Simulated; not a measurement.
# TiAl3: scans of the energy surface, part 2 of 2

This session takes TiAl3 and sets out to strain the cell along the Voigt pattern (0, 1, 0, 0, 0, 0) and follow a trigonal deformation at fixed volume.

DFT r2SCAN, scalar-relativistic, plane waves, PAW.

### 8 Zero of the scan

Contents of input.yaml:

```yaml
crystal:
  lattice:
    - [3.95567125, 0.0, 0.0]
    - [0.0, 3.95567125, 0.0]
    - [0.0, 0.0, 3.95567125]
  atoms:
    - { symbol: Ti, position: [0.0, 0.0, 0.0] }
    - { symbol: Al, position: [0.5, 0.5, 0.0] }
    - { symbol: Al, position: [0.5, 0.0, 0.5] }
    - { symbol: Al, position: [0.0, 0.5, 0.5] }
basis:
  ecutwfc: 500
kpoints:
  mp_grid: { grid: [14, 14, 14] }
hamiltonian:
  xc: r2scan
scf:
  occupations: { method: gaussian, width: 0.15 }
output:
  forces: true
  stress: true
  eigenvalues: true
```

Started as:

```console
$ dft run input.yaml --threads 1 --pin off --max-ram 2560MiB --backend cpu --events-out ev --progress --plain --runs-dir out
```

The log of the run (excerpt; [...] marks lines left out):

```text
Warning: RAYON_NUM_THREADS=1 ignored (pool sized by the plan → 1); use --threads N
[...]
Pseudopotentials: kind: paw
Pseudopotential: Ti, paw, valence charge 12, recommended cutoff 500 eV (meta_gga), Ti.paw
Pseudopotential: Al, paw, valence charge 3, recommended cutoff 500 eV (meta_gga), Al.paw
Functional definition: r2SCAN
[...]
Crystal: 4 atoms, lattice volume = 61.896 Å³
Basis set: ecut = 500 eV, 1575 PW (Γ), exchange–correlation on 120×120×120 points (64 copies of the dense FFT grid, shifted against one another)
Bands: 15, of which v1, the nominal top of the filled ones, is band 11 counted from 1 (10 counted from 0)
Symmetry: 48 space group operations
Space group: Pm-3m (ITA 221), of the structure as read, at distance tolerance 4.0e-5 Å
k-points: 120 of 2744
[...]
SCF converged after 7 iterations
Free energy (F): -4127.264376 eV
[...]
E sigma→0 (E₀):  -4127.251969 eV
Entropy (-TS):   -0.024814 eV (-6.204 meV/atom)
Fermi energy:    10.531895 eV
[...]
--- Forces (eV/Å), atoms counted from 1 ---
  atom   1  Ti    -0.00000000     0.00000000     0.00000000
  atom   2  Al     0.00000000     0.00000000     0.00000000
  atom   3  Al     0.00000000    -0.00000000    -0.00000000
  atom   4  Al     0.00000000     0.00000000    -0.00000000
[...]
--- Stress (GPa, compression-positive) ---
        0.045381      -0.000000       0.000000
       -0.000000       0.045381      -0.000000
        0.000000      -0.000000       0.045381
  P = ⅓ Tr σ = 0.0454 GPa (0.454 kbar)
--- Band table (eV; the first three rows and the last of 120) ---
  k-point 0: bands = ["-48.8352", "-24.0864", "-24.0864", "-24.0864", "-0.9739", "7.3211", "7.3211", "8.1344", "8.1344", "8.1344", "10.6613", "10.6613", "10.6613", "11.1846", "15.0647"]
[...]
```

Wall time 34 s (1 thread of Intel Xeon at 2.50GHz (Skylake/Cascade Lake), shared host); peak memory 0.55 GiB.

The reference gives a free energy of -4127.2644 eV, pressure 0.05 GPa, largest force 0.000 eV/Å and gap on the mesh none (metal).

### 9 Next: a trigonal deformation path

At fixed volume and fractional coordinates, lengths along (0.577, 0.577, 0.577) are scaled against those across it; ρ is that ratio over its starting value.

### 10 At ρ = 0.500

input.yaml, as its differences from that of step 8:

```diff
@@ -2,5 +2,5 @@
   lattice:
-    - [3.95567125, 0.0, 0.0]
-    - [0.0, 3.95567125, 0.0]
-    - [0.0, 0.0, 3.95567125]
+    - [4.1531945619, -0.8306389124, -0.8306389124]
+    - [-0.8306389124, 4.1531945619, -0.8306389124]
+    - [-0.8306389124, -0.8306389124, 4.1531945619]
   atoms:
```

Started as:

```console
$ dft run input.yaml --threads 1 --pin off --max-ram 2560MiB --backend cpu --events-out ev --progress --plain --runs-dir out
```

The log of the run (excerpt; [...] marks lines left out):

```text
Warning: RAYON_NUM_THREADS=1 ignored (pool sized by the plan → 1); use --threads N
[...]
[... 4 set-up lines as earlier in the session ...]
[...]
Crystal: 4 atoms, lattice volume = 61.896 Å³
Basis set: ecut = 500 eV, 1553 PW (Γ), exchange–correlation on 128×128×128 points (64 copies of the dense FFT grid, shifted against one another)
Bands: 15, of which v1, the nominal top of the filled ones, is band 11 counted from 1 (10 counted from 0)
[... 1 set-up line as earlier in the session ...]
Space group: Im-3m (ITA 229), of the structure as read, at distance tolerance 4.0e-5 Å
k-points: 104 of 2744
[...]
SCF converged after 8 iterations
Free energy (F): -4122.294375 eV
[...]
E sigma→0 (E₀):  -4122.284589 eV
Entropy (-TS):   -0.019571 eV (-4.893 meV/atom)
Fermi energy:    10.084511 eV
[...]
--- Forces (eV/Å), atoms counted from 1 ---
  atom   1  Ti    -0.00000000     0.00000000     0.00000000
  atom   2  Al     0.00000000    -0.00000000     0.00000000
  atom   3  Al     0.00000000    -0.00000000     0.00000000
  atom   4  Al     0.00000000    -0.00000000     0.00000000
[...]
--- Stress (GPa, compression-positive) ---
       23.697853      -0.000000       0.000000
       -0.000000      23.697853      -0.000000
        0.000000      -0.000000      23.697853
  P = ⅓ Tr σ = 23.6979 GPa (236.979 kbar)
--- Band table (eV; the first three rows and the last of 104) ---
  k-point 0: bands = ["-48.8546", "-24.1646", "-24.1646", "-24.1646", "-1.0100", "8.5637", "8.5637", "9.0513", "9.0513", "9.0513", "9.1772", "9.1772", "9.1772", "12.1012", "12.1012"]
[...]
```

Wall time 28 s (1 thread of Intel Xeon at 2.50GHz (Skylake/Cascade Lake), shared host); peak memory 0.57 GiB.

### 11 Point ρ = 2.000

input.yaml, as its differences from that of step 10:

```diff
@@ -2,5 +2,5 @@
   lattice:
-    - [4.1531945619, -0.8306389124, -0.8306389124]
-    - [-0.8306389124, 4.1531945619, -0.8306389124]
-    - [-0.8306389124, -0.8306389124, 4.1531945619]
+    - [4.1861578023, 1.0465394506, 1.0465394506]
+    - [1.0465394506, 4.1861578023, 1.0465394506]
+    - [1.0465394506, 1.0465394506, 4.1861578023]
   atoms:
```

Started as:

```console
$ dft run input.yaml --threads 1 --pin off --max-ram 2560MiB --backend cpu --events-out ev --progress --plain --runs-dir out
```

The log of the run (excerpt; [...] marks lines left out):

```text
Warning: RAYON_NUM_THREADS=1 ignored (pool sized by the plan → 1); use --threads N
[...]
[... 4 set-up lines as earlier in the session ...]
[...]
Crystal: 4 atoms, lattice volume = 61.896 Å³
Basis set: ecut = 500 eV, 1591 PW (Γ), exchange–correlation on 144×144×144 points (64 copies of the dense FFT grid, shifted against one another)
Bands: 15, of which v1, the nominal top of the filled ones, is band 11 counted from 1 (10 counted from 0)
Symmetry: 12 space group operations
Space group: R-3m (ITA 166), of the structure as read, at distance tolerance 4.0e-5 Å
k-points: 288 of 2744
[...]
SCF converged after 8 iterations
Free energy (F): -4115.611424 eV
[...]
E sigma→0 (E₀):  -4115.596791 eV
Entropy (-TS):   -0.029266 eV (-7.316 meV/atom)
Fermi energy:    9.096854 eV
[...]
--- Forces (eV/Å), atoms counted from 1 ---
  atom   1  Ti     0.00000000     0.00000000     0.00000000
  atom   2  Al     0.00000000     0.00000000     0.00000000
  atom   3  Al    -0.00000000     0.00000000    -0.00000000
  atom   4  Al     0.00000000     0.00000000     0.00000000
[...]
--- Stress (GPa, compression-positive) ---
       78.534171     -47.568697     -47.568697
      -47.568697      78.534171     -47.568697
      -47.568697     -47.568697      78.534171
  P = ⅓ Tr σ = 78.5342 GPa (785.342 kbar)
--- Band table (eV; the first three rows and the last of 288) ---
  k-point 0: bands = ["-48.6903", "-24.2347", "-24.1351", "-24.1351", "-1.5012", "6.1027", "6.7110", "6.7110", "9.0498", "9.5476", "9.5476", "9.6184", "9.9573", "9.9573", "13.1972"]
[...]
```

Wall time 64 s (1 thread of Intel Xeon at 2.50GHz (Skylake/Cascade Lake), shared host); peak memory 0.79 GiB.

### 12 At ρ = 0.710

input.yaml, as its differences from that of step 11:

```diff
@@ -2,5 +2,5 @@
   lattice:
-    - [4.1861578023, 1.0465394506, 1.0465394506]
-    - [1.0465394506, 4.1861578023, 1.0465394506]
-    - [1.0465394506, 1.0465394506, 4.1861578023]
+    - [4.0054265981, -0.4286249865, -0.4286249865]
+    - [-0.4286249865, 4.0054265981, -0.4286249865]
+    - [-0.4286249865, -0.4286249865, 4.0054265981]
   atoms:
@@ -22 +22,5 @@
   eigenvalues: true
+  write_density: true
+  write_potential: true
+  elf: true
+  volumetric_format: npy
```

Started as:

```console
$ dft run input.yaml --threads 1 --pin off --max-ram 2560MiB --backend cpu --events-out ev --progress --plain --runs-dir out
```

The log of the run (excerpt; [...] marks lines left out):

```text
Warning: RAYON_NUM_THREADS=1 ignored (pool sized by the plan → 1); use --threads N
[...]
[... 4 set-up lines as earlier in the session ...]
[...]
Crystal: 4 atoms, lattice volume = 61.896 Å³
Basis set: ecut = 500 eV, 1585 PW (Γ), exchange–correlation on 120×120×120 points (64 copies of the dense FFT grid, shifted against one another)
Bands: 15, of which v1, the nominal top of the filled ones, is band 11 counted from 1 (10 counted from 0)
[... 2 set-up lines as earlier in the session ...]
k-points: 288 of 2744
[...]
SCF converged after 7 iterations
Free energy (F): -4124.832324 eV
[...]
E sigma→0 (E₀):  -4124.819977 eV
Entropy (-TS):   -0.024693 eV (-6.173 meV/atom)
Fermi energy:    10.275459 eV
[...]
--- Forces (eV/Å), atoms counted from 1 ---
  atom   1  Ti    -0.00000000    -0.00000000    -0.00000000
  atom   2  Al     0.00000000    -0.00000000    -0.00000000
  atom   3  Al    -0.00000000    -0.00000000     0.00000000
  atom   4  Al     0.00000000    -0.00000000     0.00000000
[...]
--- Stress (GPa, compression-positive) ---
       12.743135      15.749648      15.749648
       15.749648      12.743135      15.749648
       15.749648      15.749648      12.743135
  P = ⅓ Tr σ = 12.7431 GPa (127.431 kbar)
--- Band table (eV; the first three rows and the last of 288) ---
  k-point 0: bands = ["-48.9192", "-24.2260", "-24.2260", "-24.1385", "-0.9892", "7.6419", "7.6419", "8.0582", "8.0582", "9.6150", "9.7735", "10.0062", "10.0062", "12.4519", "12.9497"]
[...]
```

It took 76 s on 1 thread of Intel Xeon at 2.50GHz (Skylake/Cascade Lake), shared host; peak memory 0.68 GiB.

The maps below are laid out on this run's own conventional cell (a, b, c = 6.271, 6.271, 5.453 Å).

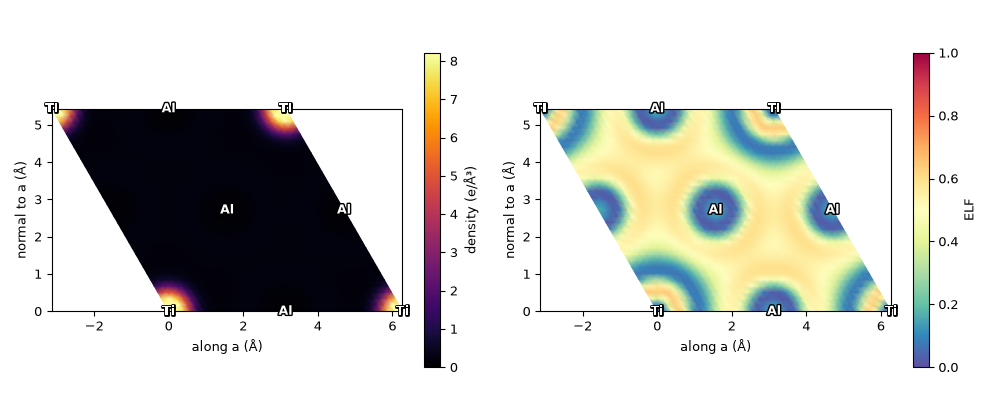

Density (left) and ELF (right) in a lattice plane of the grid's cell (edges 6.27 and 6.27 Å, at 0.000 of the third edge), which holds Ti and Al. Only atoms in the plane are labelled; the density scale stops at 8.21 e/Å³. Both are smooth fields of the valence electrons: close to the nuclei they are not physical.

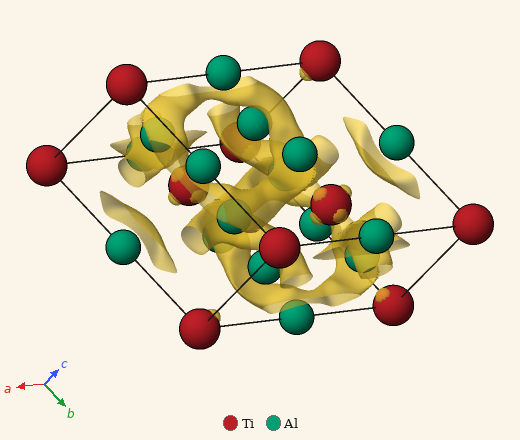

Surface of ELF = 0.67, drawn in one cell.

The highest ELF values outside the cores: 0.75 on the Al–Al line, 1.3 Å from Al; 0.73 beside Al, off the lines to its neighbours, 1.0 Å from Al.

### 13 All points together

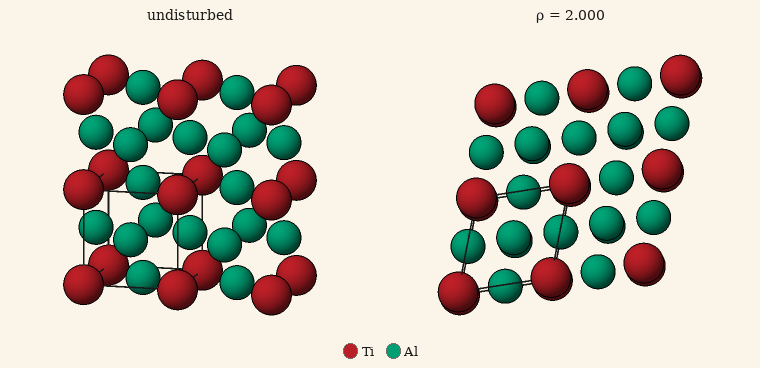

The undisturbed cell and the costliest point of the scan, at one scale, with neighbouring cells.

Collected from the runs (energy zero: the undisturbed cell):

```csv
ρ,ΔE (meV/atom),pressure (GPa),space group
0.500,1242.5,23.7,Im-3m
0.710,608.0,12.7,R-3m
1.000,0.0,0.0,Pm-3m
2.000,2913.2,78.5,R-3m
```

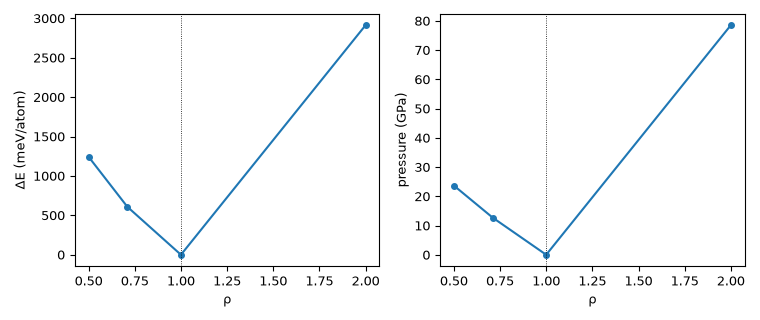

ΔE and pressure along the scan.

### 14 Summary of results

This closing draws on all 2 parts.

| quantity | value |
| --- | --- |
| slope of the stress at ε = 0, from the points at -0.0750, 0 and 0.1125 (energy and stress against strain) | 205 GPa |
| highest point (trigonal deformation path) | 2913.2 meV/atom at ρ = 2.000 |

**Reading.** Energy and stress against strain: the slope of the stress at zero strain, 205 GPa, estimates C22 with clamped ions in this Cartesian frame; letting the atoms relax could not make it stiffer. The step is wide, so higher orders mix in. No sampled point lies below the undisturbed cell. Trigonal deformation path: no sampled point lies below the undisturbed cell. No further minimum shows among the sampled points. At ρ = 0.500 the cell takes another symmetry, Im-3m, 1242.5 meV/atom from the start at this fixed volume.
